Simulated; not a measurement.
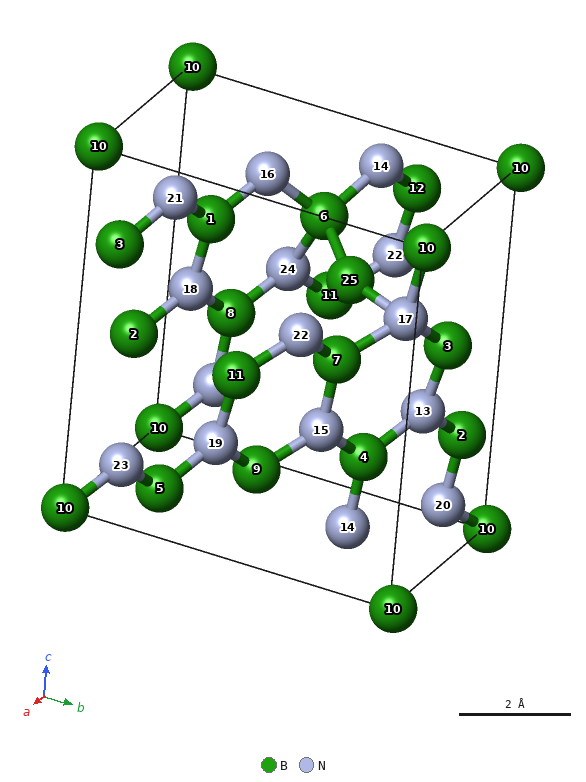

The input geometry (ball-and-stick view of the cell of the calculation, seen slightly off an axis; atoms are numbered from 1 in the order of the input). An atom can appear more than once, as a periodic image. Near neighbours in the periodic cell (some may lie outside the picture): B has 3 N at 1.42 to 1.52 Å; B has 1 B at 1.73 Å and 3 N at 1.53 Å; N has 3 B at 1.42 to 1.53 Å; N has 4 B at 1.50 to 1.52 Å; B has 1 B at 1.73 Å and 1 N at 1.50 Å.

# B13N12 (charge −1): single-point calculation (part 1 of 3)

B13N12 (defect cell, 25 atoms in the cell, total charge −1), computed with DFT, PBE, dispersion d3bj, plane waves, PAW, spin-polarised.

The structure derives from a Materials Project entry. Figures and captions count atoms from 1; the log counts them from 0 in places.

### The input
```yaml
crystal:
  lattice:
    - [-3.7615274048, 3.3394821732, 4.3376638236]
    - [3.7615274048, 3.3394821732, -4.3376638236]
    - [-3.7615274048, -3.3394821732, -4.3376638236]
  atoms:
    - { symbol: B, position: [0.4807110639, 0.2309866862, 0.7488209286] }
    - { symbol: B, position: [0.3285970111, 0.9951702771, 0.3316584689] }
    - { symbol: B, position: [0.6724708088, 1.0166386096, 0.6613944802] }
    - { symbol: B, position: [0.5065443518, 0.7552193386, 0.2429343285] }
    - { symbol: B, position: [0.8239410685, 0.2406753846, 0.0818168118] }
    - { symbol: B, position: [0.3827502307, 0.5403801629, 0.8227227293] }
    - { symbol: B, position: [0.8199968628, 0.7298519511, 0.574946938] }
    - { symbol: B, position: [0.1472697908, 0.2310021624, 0.415361198] }
    - { symbol: B, position: [0.6457354924, 0.4772614175, 0.1611783237] }
    - { symbol: B, position: [1.0203325037, 1.0166429008, 1.0092512589] }
    - { symbol: B, position: [0.9811880099, 0.4772794653, 0.496610787] }
    - { symbol: B, position: [0.1773863892, 0.7552288151, 0.9137657243] }
    - { symbol: "N", position: [0.5012681164, 0.917261433, 0.4136070333] }
    - { symbol: "N", position: [0.356088669, 0.6884585372, -0.0025378424] }
    - { symbol: "N", position: [0.6636611654, 0.6624213034, 0.3274129699] }
    - { symbol: "N", position: [0.4718914537, 0.3840166641, 0.9154441583] }
    - { symbol: "N", position: [0.8445232031, 0.9285710937, 0.7491309562] }
    - { symbol: "N", position: [0.3159561369, 0.1477615593, 0.4968938018] }
    - { symbol: "N", position: [0.8089055888, 0.390648439, 0.2468290418] }
    - { symbol: "N", position: [0.1687358284, 0.9172561236, 0.0810763233] }
    - { symbol: "N", position: [0.6657491358, 0.1661375308, 0.8314242327] }
    - { symbol: "N", position: [1.0001178228, 0.6624387345, 0.6638487491] }
    - { symbol: "N", position: [0.9998081048, 0.1661488016, 0.1654750193] }
    - { symbol: "N", position: [0.1336868765, 0.3840437137, 0.5772094611] }
    - { symbol: B, position: [0.6197207475, 0.6960891089, 0.7414784239], spin: 1.0 }
basis:
  ecutwfc: 420
  xc_grid: 2
kpoints:
  mp_grid: { grid: [2, 2, 2], shift: [0.5, 0.5, 0.5] }
hamiltonian:
  xc: pbe
  dispersion: d3bj
scf:
  occupations: { method: gaussian, width: 0.02 }
output:
  forces: true
  eigenvalues: true
magnetization:
  spin_polarized: true
total_charge: -1
```

Launched with:
```bash
dft run input.yaml --threads 4 --pin off --max-ram 10240MiB --backend cpu --events-out ev --progress --plain --runs-dir out
```

### What the program printed
```
Engine: dft, x86_64-unknown-linux-gnu
Pseudopotentials: kind: paw
Pseudopotential: B, paw, valence charge 3, recommended cutoff 420 eV (normal), B.paw
Pseudopotential: N, paw, valence charge 5, recommended cutoff 420 eV (normal), N.paw
Functional definition: PBE
  parameter kappa = 0.804
  parameter beta = 0.06672455060314922
  exchange = pbe_x(kappa = kappa, mu = beta*pi^2/3)
  correlation = pbe_c(beta = beta)
Crystal: 25 atoms, lattice volume = 217.951 Å³
Basis set: ecut = 420 eV, 4277 PW (Γ), exchange–correlation on 90×90×90 points (8 copies of the dense FFT grid, shifted against one another)
Bands: 76, of which v1, the nominal top of the filled ones, is band 50 counted from 1 (49 counted from 0)
Symmetry: 1 space group operations
Space group: P1 (ITA 1), of the structure as read, at distance tolerance 6.0e-5 Å
Magnetic group: BNS 1.1 (UNI 1), of the structure as read, at distance tolerance 6.0e-5 Å
k-points: 4 of 8 (time reversal used)
Non-local potential: B, projectors of the file, l = 0: 2, l = 1: 2, l = 2: 1
Non-local potential: N, projectors of the file, l = 0: 2, l = 1: 2, l = 2: 1
PAW form: soft (Blöchl's): semilocal exchange-correlation on the pseudo side does not see the compensation charge
PAW one-centre angular grid: B, 110 points (default); XC on 64 Gauss nodes
PAW one-centre angular grid: N, 110 points (default); XC on 64 Gauss nodes
Initial density: superposition of atomic densities (chi_scale 0.1, normalization cell, long waves kept (reshape's long-wave potential 0.13 eV rms))
Starting moments: Σ|m| = 1 μB on 1 of 25 sites
Initial wavefunctions: pseudopotential atomic-orbital guess
Functional: x = pbe(κ = 0.804, μ = 0.2195149727645171), c = pbe(β = 0.06672455060314922)
```

Timing: a run of the calculation behind this (25 atoms in its input) took 12 s (wall time) on 4 threads of Intel Xeon 6975P-C (Granite Rapids), with a peak memory of 0.7 GiB. The host was shared, and the program was a development build.
